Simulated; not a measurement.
# Sc3InN: the cost of one run

Computed with an electronic-structure code (DFT PBE, scalar-relativistic, plane waves, PAW, unless a step's input says otherwise).

1 further run of the same task is left out (set aside as unsound or not needed).

### Step 1. The structure to begin with

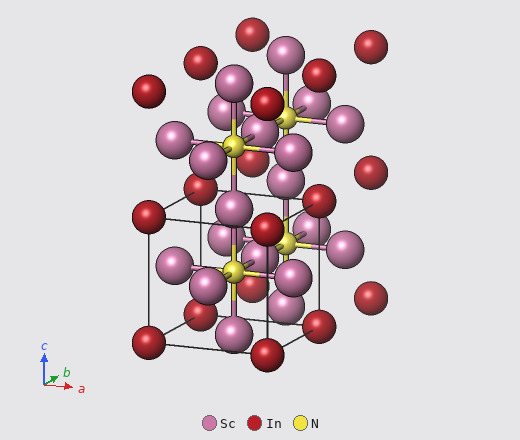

The starting structure, seen slightly off an axis (scandium pink, indium red, nitrogen yellow). 1×2×2 cells are drawn. Atoms on the faces are drawn again on the opposite ones.

Structure file:

```cif
data_structure
_symmetry_space_group_name_H-M 'Pm-3m'
_symmetry_Int_Tables_number 221
_cell_length_a 4.4482
_cell_length_b 4.4482
_cell_length_c 4.4482
_cell_angle_alpha 90.000
_cell_angle_beta 90.000
_cell_angle_gamma 90.000
_cell_volume 88.01
loop_
_atom_site_label
_atom_site_type_symbol
_atom_site_symmetry_multiplicity
_atom_site_Wyckoff_symbol
_atom_site_fract_x
_atom_site_fract_y
_atom_site_fract_z
_atom_site_occupancy
Sc1 Sc 3 c 0.50000 0.50000 0.00000 1
In1 In 1 a 0.00000 0.00000 0.00000 1
N1 N 1 b 0.50000 0.50000 0.50000 1
```

The structure comes from the Crystallography Open Database.

### Step 2. Functional and cell changed: LDA

Against the listed cell: strain xx, yy, zz, yz, xz, xy = +1.7, +1.7, +1.7, +0.0, +0.0, +0.0 %.

Input file input.yaml:

```yaml
crystal:
  lattice:
    - [4.52515386, 0.0, 0.0]
    - [0.0, 4.52515386, 0.0]
    - [0.0, 0.0, 4.52515386]
  atoms:
    - { symbol: Sc, position: [0.5, 0.5, 0.0] }
    - { symbol: Sc, position: [0.0, 0.5, 0.5] }
    - { symbol: Sc, position: [0.5, 0.0, 0.5] }
    - { symbol: In, position: [0.0, 0.0, 0.0] }
    - { symbol: "N", position: [0.5, 0.5, 0.5] }
basis:
  ecutwfc: 420
kpoints:
  mp_grid: { grid: [8, 8, 8] }
hamiltonian:
  xc: lda
scf:
  occupations: { method: gaussian, width: 0.1 }
output:
  forces: true
  stress: true
  eigenvalues: true
```

Started as:

```bash
$ dft run input.yaml --threads 1 --pin off --max-ram 1331MiB --backend cpu --events-out ev --progress --plain --runs-dir out
```

Q: Estimate wall time and peak memory on 1 thread of an Arm CPU, shared host.

About 11 s, with a peak of 0.38 GiB.
